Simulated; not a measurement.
# From LDA to G0W0: Zr3N4 (R-3m), part 2 of 3

Wanted: the gap of Zr3N4 (R-3m) with a many-body correction, and the time that it takes.

LDA, then G0W0 on it, plane waves, PAW. Known limits of the many-body steps: finite bands, screening cutoff and k mesh; no spin-orbit coupling in G0W0.

So far. Step 2 (The LDA band structure): Over mesh and path the gap is 1.038 eV, from k = Γ to k = (0.500, 0.000, 0.500). The least direct gap found is 1.100 eV, at k = Γ.

## (3) The quasiparticle correction

G0W0 replaces the xc potential by a self-energy built once from the orbitals of the start. Levels are corrected in the window of bands that the input names, at points of the mesh.

This step: G0W0 on LDA, plane waves, PAW; PAW set soft_1.

File input.yaml:

```yaml
crystal:
  lattice:
    - [1.7177219876, 0.9917272519, 8.4506936434]
    - [-1.7177219876, 0.9917272519, 8.4506936434]
    - [0.0, -1.9834545038, 8.4506936434]
  atoms:
    - { symbol: Zr, position: [0.22195289, 0.22195289, 0.22195289] }
    - { symbol: Zr, position: [0.77804711, 0.77804711, 0.77804711] }
    - { symbol: Zr, position: [0.0, 0.0, 0.0] }
    - { symbol: "N", position: [0.62178125, 0.62178125, 0.62178125] }
    - { symbol: "N", position: [0.86793999, 0.86793999, 0.86793999] }
    - { symbol: "N", position: [0.13206001, 0.13206001, 0.13206001] }
    - { symbol: "N", position: [0.37821875, 0.37821875, 0.37821875] }
kpoints:
  mp_grid: { grid: [6, 6, 6] }
hamiltonian:
  xc: lda
  pseudopotentials: { kind: paw, paw: { folder: soft_1 }, xc_functional: pbe }
scf:
  occupations: { method: fixed }
gw:
  n_empty_bands: 684
  ecut_chi: 230.0
  qp_bands: [v2, c2]
  qp_kpoints: band_edges
  screening: { model: contour_deformation }
```

The run is started by

```sh
> dft run input.yaml --threads 4 --pin off --max-ram 138240MiB --backend cuda --events-out ev --progress --plain --runs-dir out --devices 1 --max-vram 26GiB
```

Numbers of over 12 decimals in the logs are rounded to 6 here.

The log of the run:

```text
GPUs: using 1 of 1 available (devices: 1).
[...]
GPU FFT provider: cuFFT
GPU libraries: cuBLAS 13.8.2, cuFFT 12.4.0, cuSOLVER 12.3.4
Crystal: 7 atoms, lattice volume = 86.375 Å³
Basis set: ecut = 420 eV, 1709 PW (Γ)
Bands: 35, of which v1, the nominal top of the filled ones, is band 28 counted from 1 (27 counted from 0)
Symmetry: 12 space group operations
[...]
k-points: 32 of 216
[...]
GPU buffer pool allocated for 216000 grid points (all kernels)
[...]
SCF iter   1: F=—  HF=-13741.537940 eV  |F-HF|=—  |Δ(HF+E_count)|=         —  Δρ=8.41e-2  dr2=7.69e0  ethr=3.10e-3  ⟨swp⟩=4.5  Hψ=4230  notcnv=0  defer=115
[...]
SCF iter   9: F=-13739.629998 eV  HF=-13739.629998 eV  |F-HF|=3.64e-8  |Δ(HF+E_count)|=   3.22e-7  Δρ=9.76e-6  dr2=8.93e-8  ethr=1.79e-10  ⟨swp⟩=8.2  Hψ=4351  notcnv=0
SCF 1 converged in 9 iterations: F = -13739.629998 eV  dr2 = 8.93e-8
[...]
NSCF: frozen V_eff on 32 k-points, pencils in batches of 32, up to order 140
the band table was solved once the SCF had ended and its energy, with any forces and stress, was formed, with the checks that follow a solve (4221 applications of the Hamiltonian). They found nothing against the state; the energy, forces and stress were not computed again (output.eigenvalues in the input reference)
[...]
NSCF: frozen V_eff on 32 k-points
G₀W₀ screening: q 1/32
[... further progress lines ...]
[...]
SCF converged after 9 iterations
Free energy (F): -13739.629998 eV
[...]
Internal energy: -13739.629998 eV  (E = F + TS)
E sigma→0 (E₀):  -13739.629998 eV
Fermi energy:    13.959209 eV
[...]
--- Band table (eV; the first three rows and the last of 32) ---
  k-point 0: bands = [... 24 lower, 11.3026, 12.8179, 12.8179, 13.9592, 15.0583, 15.0583, 15.6978, 16.9020, ... 3 higher]
  k-point 1: bands = [... 24 lower, 11.4180, 12.2531, 12.3150, 13.3146, 15.2573, 15.8878, 16.2259, 16.6351, ... 3 higher]
  k-point 2: bands = [... 24 lower, 11.5955, 11.9728, 12.4941, 12.6522, 15.1182, 16.4002, 16.7800, 17.1070, ... 3 higher]
  k-point 31: bands = [... 24 lower, 12.3814, 12.8837, 12.8837, 13.2460, 15.3027, 15.3027, 15.9313, 16.2912, ... 3 higher]
--- G₀W₀: contour deformation, 7 samples at zero and on the imaginary axis and 1 off it, 216 q-points, 684 empty bands' worth ---
  eigenvalues of the whole cell's RPA ε∞ on this k-mesh (on a slab, of 1 + 4πα/V) = 9.4925, 11.7787, 11.7787; static W/v taken at q = 0 is 0.068704
  bands read: the sum over 712 bands ends inside a degenerate multiplet in 1 slot, whose members it reads at an even weight; the widest, k=0: bands 712 to 713 (counted from 1) at 1/2 each
  gw.qp_kpoints: band_edges: 24 of 32 stored k-points solved, in 1 pass; an edge of the gap read off the rows below is read off those points alone
    valence top: of the k-points left out ik 30 came nearest to being solved in a further pass, in band 28 (counted from 1, as in the quasiparticle table): it holds the edge there only if its correction is more favourable than any solved in that band by at least 1.031 eV; those differ by 0.125 eV
    conduction bottom: of the k-points left out ik 28 came nearest to being solved in a further pass, in band 29 (counted from 1, as in the quasiparticle table): it holds the edge there only if its correction is more favourable than any solved in that band by at least 0.502 eV; those differ by 0.156 eV
    ik  band        ε_KS         Σx   Σc(E_QP)       V_xc       Z   E_QP_lin       E_QP  E_QP is
     0    27     12.8179   -20.2233     2.2457   -17.7179  0.7413    12.5572    12.5582  root
     0    28     13.9592   -20.5533     1.9979   -18.3750  0.7436    13.7783    13.7787  root
     0    29     15.0583   -10.5862    -5.2174   -16.4555  0.7789    15.7169    15.7101  root
     0    30     15.0583   -10.5862    -5.2174   -16.4555  0.7789    15.7169    15.7101  root
     1    27     12.3150   -19.6887     2.1442   -17.3069  0.7426    12.0765    12.0774  root
     1    28     13.3146   -20.1639     2.0957   -17.8732  0.7425    13.1189    13.1195  root
     1    29     15.2573   -10.8074    -4.9251   -16.2875  0.7729    15.8170    15.8123  root
     1    30     15.8878   -11.4737    -5.1990   -17.2994  0.7640    16.5217    16.5145  root
     2    27     12.4941   -20.4062     2.4122   -17.7805  0.7376    12.2798    12.2807  root
     2    28     12.6522   -20.3436     2.4185   -17.6679  0.7401    12.3939    12.3950  root
     2    29     15.1182   -11.0248    -4.7349   -16.2862  0.7716    15.6487    15.6447  root
     2    30     16.4002   -11.2226    -5.6879   -17.6350  0.7672    17.1352    17.1246  root
     3    27     12.4775   -22.0566     2.7748   -19.0282  0.7417    12.2228    12.2239  root
     3    28     12.7776   -20.8794     2.5029   -18.1291  0.7410    12.5293    12.5303  root
     3    29     15.1915   -11.4314    -4.7511   -16.7255  0.7670    15.7391    15.7345  root
     3    30     16.9014   -11.4074    -6.0824   -18.2435  0.7545    17.6688    17.6551  root
     4    27     12.3544   -20.1554     2.4079   -17.5119  0.7364    12.1176    12.1187  root
     4    28     13.0528   -19.6266     1.9730   -17.4730  0.7434    12.8718    12.8723  root
     4    29     15.3574   -11.1884    -4.7939   -16.5210  0.7694    15.9005    15.8960  root
     4    30     16.0237   -11.6067    -5.2675   -17.5034  0.7598    16.6605    16.6528  root
     7    27     12.3497   -21.4323     2.6823   -18.5047  0.7402    12.1032    12.1043  root
     7    28     12.8985   -21.2459     2.5389   -18.4508  0.7423    12.6413    12.6423  root
     7    29     15.4240   -11.3067    -4.9350   -16.8167  0.7686    16.0043    15.9990  root
     7    30     16.2128   -11.4858    -5.1405   -17.2646  0.7697    16.8583    16.8512  root
     9    27     12.3206   -20.4264     2.5421   -17.6363  0.7354    12.0714    12.0726  root
     9    28     12.9127   -20.5505     2.3313   -17.9989  0.7412    12.6917    12.6925  root
     9    29     15.1795   -11.1755    -4.7173   -16.4163  0.7694    15.7070    15.7029  root
     9    30     16.6549   -10.9308    -6.0139   -17.6749  0.7590    17.3975    17.3851  root
    10    27     12.3004   -21.3198     2.6584   -18.4305  0.7386    12.0685    12.0695  root
    10    28     12.7974   -21.3437     2.5430   -18.5648  0.7417    12.5607    12.5616  root
    10    29     15.4605   -11.4789    -4.8184   -16.8492  0.7671    16.0173    16.0125  root
    10    30     16.3840   -11.4336    -5.4435   -17.5443  0.7636    17.0602    17.0512  root
    11    27     12.3668   -20.6043     2.5491   -17.8056  0.7367    12.1160    12.1171  root
    11    28     12.7560   -21.7904     2.6728   -18.8434  0.7476    12.4806    12.4818  root
    11    29     15.3185   -11.7029    -4.6628   -16.9702  0.7818    15.9279    15.9229  root
    11    30     15.7754   -10.9998    -5.5230   -17.1696  0.7620    16.4308    16.4223  root
    12    27     12.5658   -20.9398     2.5970   -18.0760  0.7388    12.2979    12.2991  root
    12    28     12.7939   -20.8967     2.3976   -18.3040  0.7395    12.5981    12.5987  root
    12    29     14.9969   -11.0564    -4.6433   -16.2065  0.7717    15.5073    15.5037  root
    12    30     17.0852   -11.3171    -6.3427   -18.4245  0.7468    17.8654    17.8499  root
[...]
27    27     12.6521   -19.9590     2.2403   -17.4932  0.7404    12.4258    12.4267  root
    27    28     13.3889   -20.3850     2.0839   -18.1082  0.7427    13.1956    13.1961  root
    27    29     15.4133   -10.9725    -5.0109   -16.5517  0.7695    15.9869    15.9815  root
    27    30     15.8149   -10.9247    -5.3777   -16.9588  0.7703    16.4791    16.4713  root
    29    27     12.7133   -19.6402     2.1429   -17.2827  0.7415    12.4979    12.4987  root
    29    28     13.1456   -20.0310     1.9768   -17.8737  0.7441    12.9646    12.9651  root
    29    29     15.5204   -11.4396    -4.8526   -16.8416  0.7652    16.0747    16.0697  root
    29    30     15.9666   -10.8597    -5.5350   -17.0635  0.7675    16.6443    16.6354  root
    31    27     12.8837   -20.4588     2.3141   -17.8749  0.7406    12.6128    12.6139  root
    31    28     13.2460   -20.3373     2.1190   -18.0095  0.7407    13.0366    13.0373  root
    31    29     15.3027   -10.7932    -5.3485   -16.8051  0.7731    15.9737    15.9660  root
    31    30     15.3027   -10.7932    -5.3485   -16.8051  0.7731    15.9737    15.9660  root
```

Elapsed: 5.4 min, on 1 × NVIDIA H100 80GB HBM3 (shared by 3 runs) with 4 threads of AMD EPYC 7R13 (Zen 3), shared host; peak memory 4.1 GiB; 10 min of CPU time.

This step gave:

| Property | Result |
| --- | --- |
| bands summed | 712 |
| RPA ε∞ on this mesh (eigenvalues) | 9.492, 11.78, 11.78 |
| plane waves in the screening matrix | 699 |
| q-points in the mesh | 216 |
| G0W0 gap over the corrected points | 1.725 eV |
| k of the valence top | 0, 0, 0 |
| k of the conduction bottom | 0, -0.5, -0.5 |
| starting gap on the mesh | 1.038 eV |
| Z at the valence top | 0.7436 |
| Z at the conduction bottom | 0.7717 |
| least direct G0W0 gap over the corrected points | 1.931 eV |

Over 24 of 32 irreducible mesh points the G0W0 gap is 1.725 eV, from k = Γ to k = (0.000, -0.500, -0.500). The LDA gap of this run on the mesh is 1.038 eV. The two states that bound the G0W0 gap lie that far apart at the start, so the correction of the gap is 1.725 − 1.038 = +0.687 eV. The start of this run differs from the step before in mesh (8×8×8 and 6×6×6).

Labels follow the order of the start: v1 is the top filled band, c1 the lowest empty one; levels that stay degenerate share a row, the window can cut a multiplet, doubted levels are not marked in this list, bands outside the window were not corrected, and the list may be a part of the corrected levels. Levels before and after the correction, in eV, zero at the valence-band top of each column:

|  | conduction bottom | valence top |
| --- | --- | --- |
| Kohn-Sham | 1.04 | 0.00 |
| G0W0 | 1.73 | 0.00 |

|  | level | occupation | energy (eV) |
| --- | --- | --- | --- |
| Kohn-Sham | Γ v2 | 2 | -1.141 |
| Kohn-Sham | Γ v1 | 2 | 0.000 |
| Kohn-Sham | Γ c1-c2 | 0 | 1.099 |
| Kohn-Sham | (0 -0.5 -0.5) v2 | 2 | -1.393 |
| Kohn-Sham | (0 -0.5 -0.5) v1 | 2 | -1.165 |
| Kohn-Sham | (0 -0.5 -0.5) c1 | 0 | 1.038 |
| Kohn-Sham | (0 -0.5 -0.5) c2 | 0 | 3.126 |
| G0W0 | Γ v2 | 2 | -1.220 |
| G0W0 | Γ v1 | 2 | 0.000 |
| G0W0 | Γ c1-c2 | 0 | 1.931 |
| G0W0 | (0 -0.5 -0.5) v2 | 2 | -1.480 |
| G0W0 | (0 -0.5 -0.5) v1 | 2 | -1.180 |
| G0W0 | (0 -0.5 -0.5) c1 | 0 | 1.725 |
| G0W0 | (0 -0.5 -0.5) c2 | 0 | 4.071 |

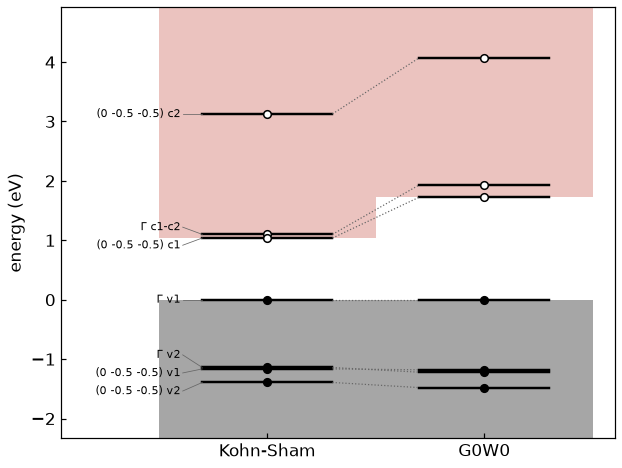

Levels before and after the correction. Shaded: valence and conduction bands. Filled marks are occupied levels, open marks empty ones.

The parts of the quasiparticle energy for the two states that bound the G0W0 gap, in eV on the run's own scale (QP = start + Σx + Σc − Vxc, with Σc at the quasiparticle energy):

| edge | k | band | start | Σx | Σc | Vxc | Z | QP |
| --- | --- | --- | --- | --- | --- | --- | --- | --- |
| valence top | Γ | 28 | 13.959 | −20.553 | 1.998 | −18.375 | 0.744 | 13.779 |
| conduction bottom | (0.000, -0.500, -0.500) | 29 | 14.997 | −11.056 | −4.643 | −16.206 | 0.772 | 15.504 |

(Continued in part 3 of 3.)

[Paths, hosts, dates, memory and timing lines, banners, echoed tables and standing remarks are left out of the program output.]

[Logs are printed without paths, hosts, clocks, repeated set-up lines and the standing remarks that a program may print on its own settings, such as how far it seeks lower states.]

[Runs of the session that timed out or met a known fault of the program may be left out.]

[Cells called generated may have been cut or substituted from an entry of the Crystallography Open Database or the Materials Project.]

[Hosts, paths, dates, database ids (printed as entryN), source tags and the programs' standing remarks are cut or masked in the printed files.]

[Where an RPA ε∞ is given, it is that of the G0W0 mesh and is not shown converged in it. Names of k-points follow the symmetry that the program found, which can be lower than the space group named. Band edges on a path are those of the sampled points; other points can move an edge, and change direct to indirect where valleys lie close.]

[Hybrid gaps are those of their k-mesh and are not shown converged in it.]
